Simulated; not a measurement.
# Bilayer T-TaSe2: surface electronic structure

How far below the vacuum do the levels of bilayer T-TaSe2 lie, and where along the normal do they sit? The plain 1×1 cell leaves out the charge-density wave that the real sheet forms.

Main program and level: unnamed code; DFT, PBEsol, plane-wave PAW, default files, scalar-relativistic, in the first sound run; inputs show where later runs differ.

The database entry behind the starting cell has ideal inner coordinates that were not refined, so it need not match the best structure at ambient conditions.

## Step 1: The starting structure

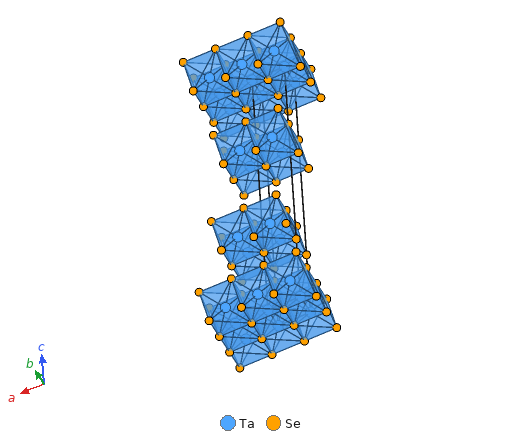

Start, viewed from a free direction; tantalum blue, selenium orange. 2×2×1 cells are drawn. This picture shows the conventional cell, with its axes. Bonds to atoms that aren't drawn are left out. Some periodic images of atoms are drawn too.

## Step 2: The crystal that the slab is cut from

The crystal itself, as given and without relaxation, is the reference for what the surface changes.

Contents of input.yaml:

```yaml
crystal:
  lattice:
    - [1.7185, 0.9921764376, 6.4033333333]
    - [-1.7185, 0.9921764376, 6.4033333333]
    - [0.0, -1.9843528752, 6.4033333333]
  atoms:
    - { symbol: Ta, position: [0.0, 0.0, 0.0] }
    - { symbol: Se, position: [0.75, 0.75, 0.75] }
    - { symbol: Se, position: [0.25, 0.25, 0.25] }
kpoints:
  mp_grid: { grid: [8, 8, 8] }
scf:
  occupations: { method: fermi_dirac, width: 0.02 }
  n_extra_bands: 4
hamiltonian:
  xc: pbesol
  pseudopotentials: { kind: paw }
output:
  forces: true
  stress: true
```

Started as:

```console
> dft run input.yaml --threads 2 --pin off --max-ram 6144MiB --backend cpu --events-out ev --progress --plain --runs-dir out
```

Numbers of over 12 decimals in the logs are rounded to 6 here.

Output:

```text
basis.fft_grid_basis auto: the FFT boxes are laid along the combinations [[1, 0, -1], [0, 1, -1], [0, 0, 1]] of the cell's own vectors, 3.437, 3.437 and 6.704 Å long. The dense box has 24×24×45 points. Along the cell's own vectors, as sized, it would have 45×45×45, 3.52 times as many. Of the 12 symmetry operations that the crystal satisfies within crystal.symmetry.tolerance (time reversal apart; of a slab, those that [...]
scf.n_extra_bands = 4 over 23 filled bands (N_el = 45.0): the run solves 27 bands
Engine: dft, aarch64-unknown-linux-gnu
Pseudopotentials: kind: paw
Pseudopotential: Ta, paw, valence charge 13, recommended cutoff 420 eV (normal), Ta.paw
Pseudopotential: Se, paw, valence charge 16, recommended cutoff 420 eV (normal), Se.paw
Functional definition: PBEsol
  exchange = pbesol_x
  correlation = pbesol_c
Crystal: 3 atoms, lattice volume = 65.508 Å³
Basis set: ecut = 420 eV, 1287 PW (Γ), FFT grids on a1−a3, a2−a3, a3, exchange–correlation on 48×48×90 points (8 copies of the dense FFT grid, shifted against one another)
Bands: 27, of which v1, the nominal top of the filled ones, is band 23 counted from 1 (22 counted from 0)
Symmetry: 12 space group operations
Space group: R-3m (ITA 166), of the structure as read, at distance tolerance 4.0e-5 Å
k-points: 65 of 512
Non-local potential: Ta, projectors of the file, l = 0: 3, l = 1: 2, l = 2: 2, l = 3: 1
Non-local potential: Se, projectors of the file, l = 0: 2, l = 1: 2, l = 2: 3, l = 3: 1
PAW form: soft (Blöchl's): semilocal exchange-correlation on the pseudo side does not see the compensation charge
PAW frozen core: Ta, regenerated for the run's functional, and the local potential with it (the file was generated under x = pbe(κ = 0.804, μ = 0.219515), c = pbe(β = 0.066725))
PAW frozen core: Se, regenerated for the run's functional, and the local potential with it (the file was generated under x = pbe(κ = 0.804, μ = 0.219515), c = pbe(β = 0.066725))
PAW one-centre angular grid: Ta, 590 points (default); XC on 64 Gauss nodes
PAW one-centre angular grid: Se, 590 points (default); XC on 64 Gauss nodes
Initial density: superposition of atomic densities (neutral atoms: chi_scale 0, normalization atom), corrected by the library's trained network
Initial wavefunctions: pseudopotential atomic-orbital guess
Functional: x = pbesol(κ = 0.804, μ = 0.123457), c = pbesol(β = 0.046)
SCF iter   1: F=—  HF=-20657.269933 eV  |F-HF|=—  |Δ(HF+E_count)|=         —  Δρ=2.70e-3  dr2=4.98e-3  ethr=1.77e-3  ⟨swp⟩=6.2  Hψ=7275  notcnv=0
preconditioner: auto → LDOS  [metal: Δε(μ)=0.021 eV  Ē_g=8.541 eV  σ=0.020 eV  W_gap=0.24  n_scr=22 (ndim 8)  ℏωp=18.9 eV  f_vac=0.064  D(μ)=3.65/eV (n_scr^D=36)  β→1.0]
SCF iter   2: F=—  HF=-20657.269723 eV  |F-HF|=—  |Δ(HF+E_count)|=   2.10e-4  Δρ=8.10e-4  dr2=3.64e-4  ethr=1.11e-5  ⟨swp⟩=2.0  Hψ=3962  notcnv=0  defer=9
SCF iter   3: F=—  HF=-20657.269458 eV  |F-HF|=—  |Δ(HF+E_count)|=   2.65e-4  Δρ=4.90e-4  dr2=3.16e-4  ethr=8.09e-7  ⟨swp⟩=2.0  Hψ=3378  notcnv=0  defer=9
SCF iter   4: F=—  HF=-20657.269369 eV  |F-HF|=—  |Δ(HF+E_count)|=   8.90e-5  Δρ=2.30e-4  dr2=4.61e-5  ethr=7.01e-7  ⟨swp⟩=2.4  Hψ=3167  notcnv=0  defer=9
SCF iter   5: F=—  HF=-20657.269361 eV  |F-HF|=—  |Δ(HF+E_count)|=   7.33e-6  Δρ=7.16e-5  dr2=5.68e-6  ethr=1.02e-7  ⟨swp⟩=2.0  Hψ=3060  notcnv=0  defer=9
SCF iter   6: F=—  HF=-20657.269360 eV  |F-HF|=—  |Δ(HF+E_count)|=   1.01e-6  Δρ=1.48e-5  dr2=3.99e-7  ethr=1.26e-8  ⟨swp⟩=2.2  Hψ=2192  notcnv=0  defer=9
SCF iter   7: F=-20657.269360 eV  HF=-20657.269360 eV  |F-HF|=9.42e-10  |Δ(HF+E_count)|=   6.33e-8  Δρ=4.18e-6  dr2=1.23e-8  ethr=2.22e-10  ⟨swp⟩=4.8  Hψ=6431  notcnv=0
SCF 1 converged in 7 iterations: F = -20657.269360 eV  dr2 = 1.23e-8
  greatest PAW one-centre occupation: 1.000 electrons in one spin orbital (limit 2), on the Se atom at site 2 (counted from 0), in its partial waves of l = 2
SCF converged after 7 iterations
Free energy (F): -20657.269360 eV
Harris-Foulkes:  -20657.269360 eV  (|F-HF|=9.42e-10)
Internal energy: -20657.264816 eV  (E = F + TS)
E sigma→0 (E₀):  -20657.267088 eV
Entropy (-TS):   -0.004544 eV (-1.515 meV/atom)
Fermi energy:    11.703577 eV
--- Per-component energies (eV) ---
  E_band       = -877.596088
  E_kinetic    = 606.610601
  E_local      = -5760.220401  (includes V_loc(G=0)·N_el)
  E_nonlocal   = -1168.196346
  E_hartree    = 2762.904978
  E_xc         = -425.414821
  E_vxc        = -402.281757  (∫ρ·V_xc dr)
  E_paw        = -12008.100325  (= ΣΔE_a)
  E_vpaw       = 320.686515  (= ΣTr[D̂ρ^β])
  E_aug_tail   = -0.001014  (compensation charges beyond the density's cutoff)
  E_ewald      = -4667.078034
  E_core_change = 2.230547  (= ΣΔE_core)
  E_smearing   = -0.004544  (= −TS)
  E_closure    = 0.000000  (closes the sum)
  Σ components = -20657.269360   (vs F -20657.269360, Δ=0.00e0)
--- Forces (eV/Å), atoms counted from 1 ---
  atom   1  Ta     0.00000000     0.00000000     0.00000000
  atom   2  Se     0.00000000     0.00000000     0.88713858
  atom   3  Se    -0.00000000    -0.00000000    -0.88713858
  max |Σ_I F_I| component: 1.11e-16 eV/Å
--- Stress (GPa, compression-positive) ---
        2.725636       0.000000       0.000000
        0.000000       2.725636       0.000000
        0.000000       0.000000       6.609247
  P = ⅓ Tr σ = 4.0202 GPa (40.202 kbar)
```

It took 2.3 s on 2 threads of Arm Neoverse V2, shared host; peak memory 0.39 GiB; 4.4 s of CPU time.

This step gave:

```
free energy             : -20657.2694 eV
energy at zero smearing : -20657.2671 eV
smearing term TS        : 0.004544 eV
Fermi energy            : 11.70 eV
symmetry operations     : 12
pressure                : 4.020 GPa
```

Forces of up to 0.89 eV/Å remain, so this geometry is not at rest at this level. At 4.0 GPa the cell is away from the equilibrium volume of this level: left free, it would expand.

## Step 3: Relaxation

System of this step: TaSe2. The cell holds 6 atoms: 4 Se and 2 Ta. Cell: a = 3.437 Å, b = 3.437 Å, c = 24.605 Å, α = 90.0°, β = 90.0°, γ = 120.0°. It derives from TaSe2. How the cell was made: sheets cut from a layered crystal; 2 sheets. Regions: L1, 1 atom (1 Se); L2, 1 atom (1 Ta); L3, 1 atom (1 Se); rest, 3 atoms (2 Se and 1 Ta). Vacuum lies along c.

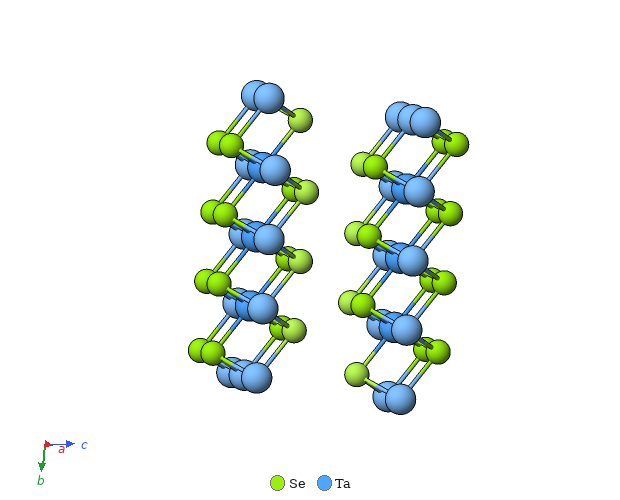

The cell of this step (selenium green, tantalum blue). 1×3×1 cells are drawn. Some periodic images of atoms are drawn too.

The cut or typed positions aren't at rest, and spectra shift with geometry, so the relaxation comes first. A dispersion term is on, which sets the spacing of the sheets.

Contents of input.yaml:

```yaml
crystal:
  lattice:
    - [3.437, 0.0, 0.0]
    - [-1.7185, 2.976529313, 0.0]
    - [0.0, 0.0, 24.605]
  atoms:
    - { symbol: Se, position: [0.0, 0.0, 0.695183906] }
    - { symbol: Ta, position: [0.333333333, 0.666666667, 0.630122604] }
    - { symbol: Se, position: [0.666666667, 0.333333333, 0.565061302] }
    - { symbol: Se, position: [0.333333333, 0.666666667, 0.434938698] }
    - { symbol: Ta, position: [0.666666667, 0.333333333, 0.369877396] }
    - { symbol: Se, position: [0.0, 0.0, 0.304816094] }
kpoints:
  mp_grid: { grid: [6, 6, 1] }
scf:
  occupations: { method: fermi_dirac, width: 0.02 }
  n_extra_bands: 8
hamiltonian:
  xc: pbesol
  pseudopotentials: { kind: paw }
  dispersion: d3bj
output:
  forces: true
  write_potential: true
  volumetric_format: []
relax:
  f_tol: 0.03
  max_steps: 45
```

Output:

```text
[...]
Crystal: 6 atoms, lattice volume = 251.717 Å³
Basis set: ecut = 420 eV, 4871 PW (Γ), exchange–correlation on 48×48×360 points (8 copies of the dense FFT grid, shifted against one another)
Bands: 53, of which v1, the nominal top of the filled ones, is band 45 counted from 1 (44 counted from 0)
Symmetry: 12 space group operations
[...]
k-points: 7 of 36
[...]
SCF iter   1: F=—  HF=-41316.514456 eV  |F-HF|=—  |Δ(HF+E_count)|=         —  Δρ=3.02e-3  dr2=5.10e-2  ethr=1.77e-3  ⟨swp⟩=8.6  Hψ=1400  notcnv=0  defer=1
[...]
SCF iter   6: F=-41316.503605 eV  HF=-41316.503610 eV  |F-HF|=5.29e-6  |Δ(HF+E_count)|=   2.44e-6  Δρ=1.58e-5  dr2=6.71e-6  ethr=2.50e-8  ⟨swp⟩=12.3  Hψ=3530  notcnv=0
SCF 1 converged in 6 iterations: F = -41316.503605 eV  dr2 = 6.71e-6
[...]
relax step   1: F+E_penalty+E_count = -41316.50360480 eV  Δ(F+E_penalty+E_count) = +0.000e0 eV  max|allowed force component| = 7.822e-1 eV/Å  Δτ_max = 0.0000 Å  (6 SCF iters, dr2 threshold 2.25e-5 eV, accepted)
[...]
iter 1 solved again at ethr=2.51e-4 eV; its pass at ethr=3.10e-3 eV (dr2=2.26e-1 eV) is discarded
[...]
SCF iter   8: F=-41316.553649 eV  HF=-41316.553653 eV  |F-HF|=3.92e-6  |Δ(HF+E_count)|=   4.78e-6  Δρ=2.12e-5  dr2=4.60e-6  ethr=4.25e-8  ⟨swp⟩=12.1  Hψ=3428  notcnv=0
SCF 2 converged in 8 iterations: F = -41316.553649 eV  dr2 = 4.60e-6
relax step   2: F+E_penalty+E_count = -41316.55364938 eV  Δ(F+E_penalty+E_count) = -5.004e-2 eV  max|allowed force component| = 6.541e-1 eV/Å  Δτ_max = 0.1940 Å  (8 SCF iters, dr2 threshold 3.82e-5 eV, accepted)
SCF iter   1: F=—  HF=-41316.652194 eV  |F-HF|=—  |Δ(HF+E_count)|=         —  Δρ=7.99e-3  dr2=1.89e-1  ethr=3.07e-3  ⟨swp⟩=6.0  Hψ=864  notcnv=0
[...]
SCF iter   7: F=-41316.616345 eV  HF=-41316.616361 eV  |F-HF|=1.59e-5  |Δ(HF+E_count)|=   1.65e-5  Δρ=3.68e-5  dr2=2.00e-5  ethr=2.97e-8  ⟨swp⟩=12.1  Hψ=3683  notcnv=0
SCF 3 converged in 7 iterations: F = -41316.616345 eV  dr2 = 2.00e-5
relax step   3: F+E_penalty+E_count = -41316.61634515 eV  Δ(F+E_penalty+E_count) = -6.270e-2 eV  max|allowed force component| = 1.597e-1 eV/Å  Δτ_max = 0.1917 Å  (7 SCF iters, dr2 threshold 2.67e-5 eV, accepted)
[...]
relax step   4: F+E_penalty+E_count = -41316.62540539 eV  Δ(F+E_penalty+E_count) = -9.060e-3 eV  max|allowed force component| = 3.733e-2 eV/Å  Δτ_max = 0.0701 Å  (8 SCF iters, dr2 threshold 1.59e-6 eV, accepted)
SCF iter   1: F=—  HF=-41316.625670 eV  |F-HF|=—  |Δ(HF+E_count)|=         —  Δρ=1.74e-4  dr2=8.06e-5  ethr=1.08e-6  ⟨swp⟩=2.0  Hψ=644  notcnv=0  defer=14
[...]
SCF iter   6: F=-41316.625562 eV  HF=-41316.625562 eV  |F-HF|=2.88e-9  |Δ(HF+E_count)|=   3.26e-9  Δρ=1.78e-6  dr2=3.17e-8  ethr=1.11e-10  ⟨swp⟩=9.1  Hψ=2556  notcnv=0
SCF 5 converged in 6 iterations: F = -41316.625562 eV  dr2 = 3.17e-8
relax step   5: F+E_penalty+E_count = -41316.62556227 eV  Δ(F+E_penalty+E_count) = -1.569e-4 eV  max|allowed force component| = 6.455e-4 eV/Å  Δτ_max = 0.0049 Å  (6 SCF iters, accepted)
NSCF: frozen V_eff on 7 k-points
the band table was solved once a step of the walk had ended and its energy, with any forces and stress, was formed, with the checks that follow a solve (1817 applications of the Hamiltonian). They found nothing against the state; the energy, forces and stress were not computed again (output.eigenvalues in the input reference)
WARN: The output density's exchange-correlation potential varies sharply where the density is thin. Do not read a vacuum level from v_tot or v_xc, or from such a field of the output density. On a cell that repeats whose density bears no net charge and no dipole along the vacuum's axis use v_es (v_loc + v_h of the components); under efield.dipole_correction with no amplitude use v_es + v_field, which holds any externa [...]
SCF converged after 6 iterations
Free energy (F): -41316.625562 eV
[...]
Internal energy: -41316.614755 eV  (E = F + TS)
E sigma→0 (E₀):  -41316.620159 eV
Entropy (-TS):   -0.010807 eV (-1.801 meV/atom)
Fermi energy:    3.877709 eV
[...]
--- Forces (eV/Å), atoms counted from 1 ---
  atom   1  Se     0.00000000     0.00000000     0.00049005
  atom   2  Ta     0.00000000    -0.00000000     0.00025266
  atom   3  Se     0.00000000    -0.00000000    -0.00064548
  atom   4  Se     0.00000000     0.00000000     0.00064548
  atom   5  Ta    -0.00000000     0.00000000    -0.00025266
  atom   6  Se     0.00000000     0.00000000    -0.00049005
  max |Σ_I F_I| component: 2.31e-18 eV/Å
--- Band table (eV; the first three rows and the last of 7) ---
  k-point 0: bands = [... 41 lower, 3.7566, 3.8055, 3.9186, 3.9186, 4.0641, 4.0641, 4.0844, 4.0844, ... 4 higher]
  k-point 1: bands = [... 41 lower, 2.3834, 2.6149, 2.7518, 3.6161, 3.8022, 4.8143, 5.1293, 5.2667, ... 4 higher]
  k-point 2: bands = [... 41 lower, 1.4903, 2.2264, 2.4337, 2.7823, 3.0981, 5.6024, 5.7724, 5.8788, ... 4 higher]
  k-point 6: bands = [... 41 lower, 0.4801, 0.9150, 0.9150, 4.9579, 5.2708, 5.2708, 5.3756, 5.3756, ... 4 higher]
--- Relaxed structure (5 steps of the walk, 5 accepted, 0 SCFs on fresh bases) ---
  F+E_penalty+E_count = -41316.62556227 eV   max|allowed force component| = 6.455e-4 eV/Å
  atoms:
    - { symbol: Se, position: [-4.026412831479415e-18, 0, 0.690797] }
    - { symbol: Ta, position: [0.333333, 0.666667, 0.623430] }
    - { symbol: Se, position: [0.666667, 0.333333, 0.556406] }
    - { symbol: Se, position: [0.333333, 0.666667, 0.443594] }
    - { symbol: Ta, position: [0.666667, 0.333333, 0.376570] }
    - { symbol: Se, position: [4.026412831479415e-18, 0, 0.309203] }
```

Wall time 10 s (2 threads); peak memory 0.55 GiB.

The steps of the relaxation:

| step | energy less that of the first step (eV) | largest force component (eV/Å) |
| --- | --- | --- |
| 1 | 0.0000 | 0.7822 |
| 2 | -0.0500 | 0.6541 |
| 3 | -0.1127 | 0.1597 |
| 4 | -0.1218 | 0.0373 |
| 5 | -0.1220 | 0.0006 |

The run keeps the 12 symmetry operations that it works with, so distortions that break them were not tested.

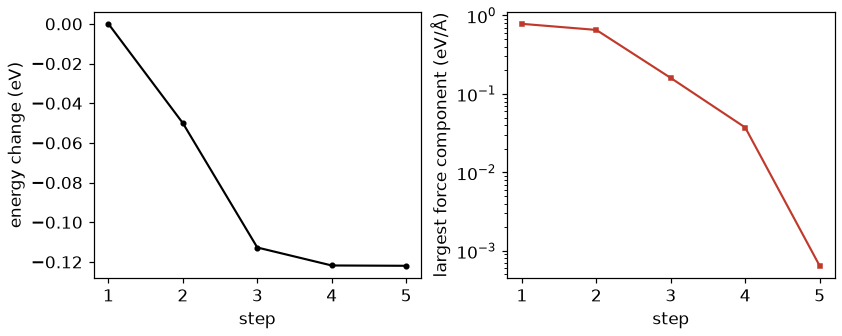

Energy and largest force along the relaxation.

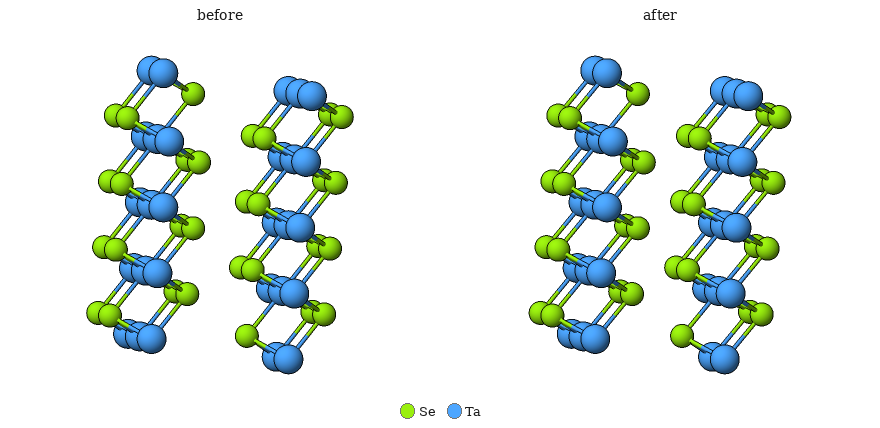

Before and after, at one scale.

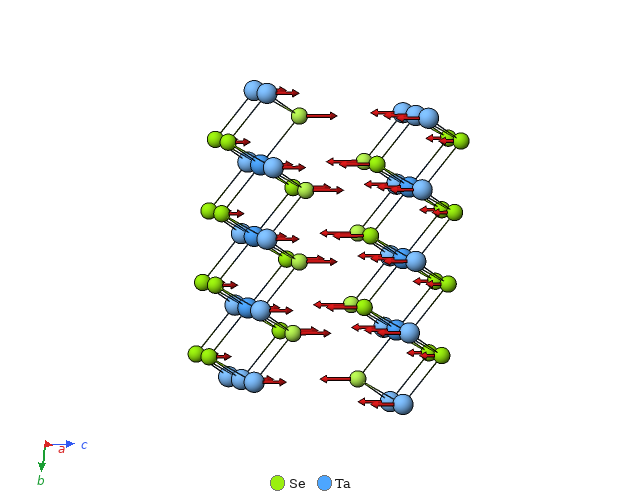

Displacements in the relaxation, exaggerated; the longest in the cell stands for 0.21 Å. 1×3×1 cells are drawn. Some periodic images of atoms are drawn too.

The atoms that moved most (Å):

| atom | dx | dy | dz | length |
| --- | --- | --- | --- | --- |
| Se3 | 0.000 | 0.000 | -0.213 | 0.213 |
| Se4 | 0.000 | 0.000 | 0.213 | 0.213 |
| Ta5 | 0.000 | 0.000 | 0.165 | 0.165 |
| Ta2 | 0.000 | 0.000 | -0.165 | 0.165 |
| Se6 | 0.000 | 0.000 | 0.108 | 0.108 |
| Se1 | 0.000 | 0.000 | -0.108 | 0.108 |

The relaxed structure:

```xyz
6
Lattice="3.4370 0.0000 0.0000 -1.7185 2.9765 0.0000 0.0000 0.0000 24.6050" Properties=species:S:1:pos:R:3
Se    0.0000    0.0000   16.9971
Ta    0.0000    1.9844   15.3395
Se    1.7185    0.9922   13.6904
Se    0.0000    1.9844   10.9146
Ta    1.7185    0.9922    9.2655
Se    0.0000    0.0000    7.6079
```

This step gave:

| Item | Value |
| --- | --- |
| free energy | -41316.6256 eV |
| energy at zero smearing | -41316.6202 eV |
| smearing term TS | 0.01081 eV |
| Fermi energy | 3.878 eV |
| work function, upper face | 4.712 eV |
| work function, lower face | 4.712 eV |

The relaxation ends 20 meV an atom lower, with a largest force component of 6.4e-4 eV/Å.

(Continued in part 2 of 3.)

[Logs are printed without paths, hosts, clocks, repeated set-up lines and the standing remarks that a program may print on its own settings, such as how far it seeks lower states.]

[Hosts, paths, dates, database ids (printed as entryN), source tags and the programs' standing remarks are cut or masked in the printed files.]

[Maps of the electrostatic potential energy from the program leave out the sawtooth potential of an applied field or a dipole correction, so their vacuum need not be flat; work functions include it.]
